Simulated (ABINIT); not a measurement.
## LaAg: positron calculation (part 1 of 2)

System: LaAg (Pm-3m, 2 atoms in the cell).
Method: Kohn-Sham DFT of a periodic cell, PBEsol, JTH PAW PBE v2.0, no spin polarisation (ABINIT 10.8.3).

The structure derives from an entry of the Crystallography Open Database.

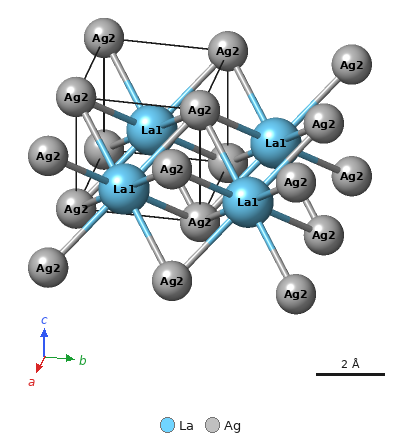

**Figure 1.** The input geometry (ball-and-stick view of the cell of the calculation, repeated 2 × 2 × 1, seen at an oblique angle; atoms are numbered from 1 in the order of the input). An atom can appear more than once, as a periodic image. Near neighbours in the periodic cell (some may lie outside the picture): La has 8 Ag at 3.26 Å; Ag has 8 La at 3.26 Å.

### Input file
```
# Datasets
ndtset 2

# Pseudopotentials
pp_dirpath "./"
pseudos "La.GGA_PBE-JTH.xml, Ag.GGA_PBE-JTH.xml"

# Structure
acell 7.1053702286 7.1053702286 7.1053702286
rprim
     1.0000000000     0.0000000000     0.0000000000
     0.0000000000     1.0000000000     0.0000000000
     0.0000000000     0.0000000000     1.0000000000
ntypat 2
znucl 57 47
natom 2
typat 1 2
xred
            1/2            1/2            1/2
            0.0            0.0            0.0

# Plane-wave basis
ecut 408.170794 eV
pawecutdg 30.0

# Exchange and correlation
ixc -116133

# SCF cycle
nstep 80

# Output
iomode 3
prteig 0
prtebands 0
prtwf 0

# Dataset 1: electrons
kptopt1 1
ngkpt1 5 5 5
nshiftk1 1
shiftk1 0.0 0.0 0.0
nband1 18
occopt1 7
tsmear1 0.00499791
tolvrs1 1.0e-10
prtden1 1

# Dataset 2: positron in the electrons' density
positron2 1
ixcpositron2 11
getden2 1
kptopt2 0
nkpt2 1
kpt2 0.0 0.0 0.0
nband2 1
occopt2 2
occ2 1.0
posocc2 1.0
toldfe2 1.0e-7
nline2 10
nnsclo2 2
optforces2 0
optstress2 0
prtden2 0
```

Machine: 1 thread of Arm Neoverse V1, 112 GiB of memory available, shared host.

Launched with:
```bash
abinit run.abi > log 2>&1
```

### Log
```
.Version 10.8.3 of ABINIT
 DATASET    1 : space group Pm -3 m (#221); Bravais cP (primitive cubic)
================================================================================
 Values of the parameters that define the memory need for DATASET  1.
     intxc =       0    ionmov =       0      iscf =      17    lmnmax =      32
     lnmax =       8     mgfft =      27  mpssoang =       4    mqgrid =    3001
     natom =       2  nloc_mem =       2    nspden =       1   nspinor =       1
    nsppol =       1      nsym =      48    n1xccc =       1    ntypat =       2
    occopt =       7   xclevel =       2
       mpw =        1006          nfft =       19683          nkpt =          10
 PAW method is used; the additional fine FFT grid is defined by:
   mgfftf=        36    nfftf =     46656
================================================================================
================================================================================

 DATASET    2 : space group Pm -3 m (#221); Bravais cP (primitive cubic)
================================================================================
 Values of the parameters that define the memory need for DATASET  2.
     intxc =       0    ionmov =       0      iscf =      17    lmnmax =      32
     lnmax =       8     mgfft =      27  mpssoang =       4    mqgrid =    3001
     natom =       2  nloc_mem =       2    nspden =       1   nspinor =       1
    nsppol =       1      nsym =      48    n1xccc =       1    ntypat =       2
    occopt =       2   xclevel =       2
       mpw =         511          nfft =       19683          nkpt =           1
 PAW method is used; the additional fine FFT grid is defined by:
   mgfftf=        36    nfftf =     46656
================================================================================
================================================================================

--------------------------------------------------------------------------------
------------- Echo of variables that govern the present computation ------------
--------------------------------------------------------------------------------
 -outvars: echo values of preprocessed input variables --------
            acell      7.1053702286E+00  7.1053702286E+00  7.1053702286E+00 Bohr
              amu      1.38905500E+02  1.07868200E+02
             ecut      1.50000000E+01 Hartree
           getden1          0
           getden2          1
              ixc     -116133
      ixcpositron1          1
      ixcpositron2         11
           jdtset        1    2
           kptopt1          1
           kptopt2          0
         kptrlatt        5    0    0      0    5    0      0    0    5
          kptrlen1     3.55268511E+01
          kptrlen2     3.00000000E+01
            natom           2
            nband1         18
            nband2          1
           ndtset           2
            ngfft          27      27      27
          ngfftdg          36      36      36
             nkpt1         10
             nkpt2          1
            nline1          4
            nline2         10
           nnsclo1          0
           nnsclo2          2
            nstep          80
             nsym          48
           ntypat           2
           occopt1          7
           occopt2          2
        optforces1          2
        optforces2          0
        optstress1          1
        optstress2          0
        pawecutdg      3.00000000E+01 Hartree
         positron1          0
         positron2          1
           prtden1          1
           prtden2          0
        prtebands           0
           prteig           0
            prtwf           0
           shiftk1     0.00000000E+00  0.00000000E+00  0.00000000E+00
           shiftk2     5.00000000E-01  5.00000000E-01  5.00000000E-01
          spgroup         221
           toldfe1     0.00000000E+00 Hartree
           toldfe2     1.00000000E-07 Hartree
           tolvrs1     1.00000000E-10
           tolvrs2     0.00000000E+00
           tsmear1     4.99791000E-03 Hartree
           tsmear2     1.00000000E-02 Hartree
            typat      1  2
           useylm           1
           xangst      1.8799999987E+00  1.8799999987E+00  1.8799999987E+00
                       0.0000000000E+00  0.0000000000E+00  0.0000000000E+00
            xcart      3.5526851143E+00  3.5526851143E+00  3.5526851143E+00
                       0.0000000000E+00  0.0000000000E+00  0.0000000000E+00
             xred      5.0000000000E-01  5.0000000000E-01  5.0000000000E-01
                       0.0000000000E+00  0.0000000000E+00  0.0000000000E+00
            znucl       57.00000   47.00000

================================================================================

 chkinp: Checking input parameters for consistency, jdtset=   1.

 chkinp: Checking input parameters for consistency, jdtset=   2.

================================================================================
== DATASET  1 ==================================================================

--- !DatasetInfo
iteration_state: {dtset: 1, }
dimensions: {natom: 2, nkpt: 10, mband: 18, nsppol: 1, nspinor: 1, nspden: 1, mpw: 1006, }
cutoff_energies: {ecut:  15.0, pawecutdg:  30.0, }
electrons: {nelect:   2.20000000E+01, charge:   0.00000000E+00, occopt:   7.00000000E+00, tsmear:   4.99791000E-03, }
meta: {optdriver: 0, ionmov: 0, optcell: 0, iscf: 17, paral_kgb: 0, }
...

 Real(R)+Recip(G) space primitive vectors, cartesian coordinates (Bohr,Bohr^-1):
 R(1)=  7.1053702  0.0000000  0.0000000  G(1)=  0.1407386  0.0000000  0.0000000
 R(2)=  0.0000000  7.1053702  0.0000000  G(2)=  0.0000000  0.1407386  0.0000000
 R(3)=  0.0000000  0.0000000  7.1053702  G(3)=  0.0000000  0.0000000  0.1407386
 Unit cell volume ucvol=  3.5872375E+02 bohr^3
 Angles (23,13,12)=  9.00000000E+01  9.00000000E+01  9.00000000E+01 degrees

 Coarse grid specifications (used for wave-functions):

 getcut: wavevector=  0.0000  0.0000  0.0000  ngfft=  27  27  27
         ecut(hartree)=     15.000   => boxcut(ratio)=   2.09882

 Fine grid specifications (used for densities):

 getcut: wavevector=  0.0000  0.0000  0.0000  ngfft=  36  36  36
         ecut(hartree)=     30.000   => boxcut(ratio)=   2.05490

--- Pseudopotential description ------------------------------------------------
- pspini: atom type   1  psp file is ./La.GGA_PBE-JTH.xml
 Pseudopotential format is: paw10
 basis_size (lnmax)=  8 (lmn_size= 32), orbitals=   0   0   1   1   2   2   3   3
 Spheres core radius: rc_sph= 2.51647158
 Shapefunction is SIN type: shapef(r)=[sin(pi*r/rshp)/(pi*r/rshp)]**2
 Radius for shape functions =  1.95079210
 Compensation charge density is not taken into account in XC energy/potential

- pspini: atom type   2  psp file is ./Ag.GGA_PBE-JTH.xml
 Pseudopotential format is: paw10
 basis_size (lnmax)=  6 (lmn_size= 18), orbitals=   0   0   1   1   2   2
 Spheres core radius: rc_sph= 2.51516130
 Shapefunction is BESSEL type: shapef(r,l)=aa(1,l)*jl(q(1,l)*r)+aa(2,l)*jl(q(2,l)*r)
 Radius for shape functions =  2.20290272
 Compensation charge density is not taken into account in XC energy/potential

   2.28775196E+03                                ecore*ucvol(ha*bohr**3)
--------------------------------------------------------------------------------

================================================================================

--- !BeginCycle
iteration_state: {dtset: 1, }
solver: {iscf: 17, nstep: 80, nline: 4, wfoptalg: 10, }
tolerances: {tolvrs: 1.00E-10, }
...

     iter   Etot(hartree)      deltaE(h)  residm     nres2
 ETOT  1  -70.207232007812    -7.021E+01 2.013E-01 9.894E+00
 ETOT  2  -70.339027345790    -1.318E-01 7.471E-03 5.933E+00
 ETOT  3  -70.275706863148     6.332E-02 4.435E-03 2.886E-01
 ETOT  4  -70.273613286354     2.094E-03 1.435E-03 2.765E-02
 ETOT  5  -70.273659498679    -4.621E-05 7.256E-04 3.157E-03
 ETOT  6  -70.273643205080     1.629E-05 3.114E-04 2.116E-04
 ETOT  7  -70.273642758537     4.465E-07 2.449E-04 1.705E-05
 ETOT  8  -70.273642650804     1.077E-07 1.688E-04 7.170E-06
 ETOT  9  -70.273642563024     8.778E-08 6.628E-05 4.691E-07
 ETOT 10  -70.273642561400     1.624E-09 4.869E-05 3.475E-08
 ETOT 11  -70.273642561293     1.070E-10 3.060E-05 4.621E-10
 ETOT 12  -70.273642561301    -7.532E-12 5.940E-05 3.373E-10
 ETOT 13  -70.273642561300     7.674E-13 4.617E-05 6.708E-12

 At SCF step   13       nres2   =  6.71E-12 < tolvrs=  1.00E-10 =>converged.

 Cartesian components of stress tensor (hartree/bohr^3)
  sigma(1 1)=  3.58343151E-06  sigma(3 2)=  0.00000000E+00
  sigma(2 2)=  3.58343151E-06  sigma(3 1)=  0.00000000E+00
  sigma(3 3)=  3.58343151E-06  sigma(2 1)=  0.00000000E+00

--- !ResultsGS
iteration_state: {dtset: 1, }
comment   : Summary of ground state results
lattice_vectors:
- [  7.1053702,   0.0000000,   0.0000000, ]
- [  0.0000000,   7.1053702,   0.0000000, ]
- [  0.0000000,   0.0000000,   7.1053702, ]
lattice_lengths: [   7.10537,    7.10537,    7.10537, ]
lattice_angles: [ 90.000,  90.000,  90.000, ] # degrees, (23, 13, 12)
lattice_volume:   3.5872375E+02
convergence: {deltae:  7.674E-13, res2:  6.708E-12, residm:  4.617E-05, diffor: null, }
etotal    :  -7.02736426E+01
entropy   :   0.00000000E+00
fermie    :   1.58113099E-01
cartesian_stress_tensor: # hartree/bohr^3
- [  3.58343151E-06,   0.00000000E+00,   0.00000000E+00, ]
- [  0.00000000E+00,   3.58343151E-06,   0.00000000E+00, ]
- [  0.00000000E+00,   0.00000000E+00,   3.58343151E-06, ]
pressure_GPa:  -1.0543E-01
xred      :
- [  5.0000E-01,   5.0000E-01,   5.0000E-01, La]
- [  0.0000E+00,   0.0000E+00,   0.0000E+00, Ag]
cartesian_forces: # hartree/bohr
- [ -0.00000000E+00,  -0.00000000E+00,  -0.00000000E+00, ]
- [ -0.00000000E+00,  -0.00000000E+00,  -0.00000000E+00, ]
force_length_stats: {min:   0.00000000E+00, max:   0.00000000E+00, mean:   0.00000000E+00, }
...

 Integrated electronic density in atomic spheres:
 ------------------------------------------------
 Atom  Sphere_radius  Integrated_density
    1        2.51647          7.90292709
    2        2.51516          9.83529310

================================================================================

 ----iterations are completed or convergence reached----
```

The ABINIT run behind this (2 atoms in its input) took 12 s (wall time) on one thread of Arm Neoverse V1. The machine was shared, so the time is rough.
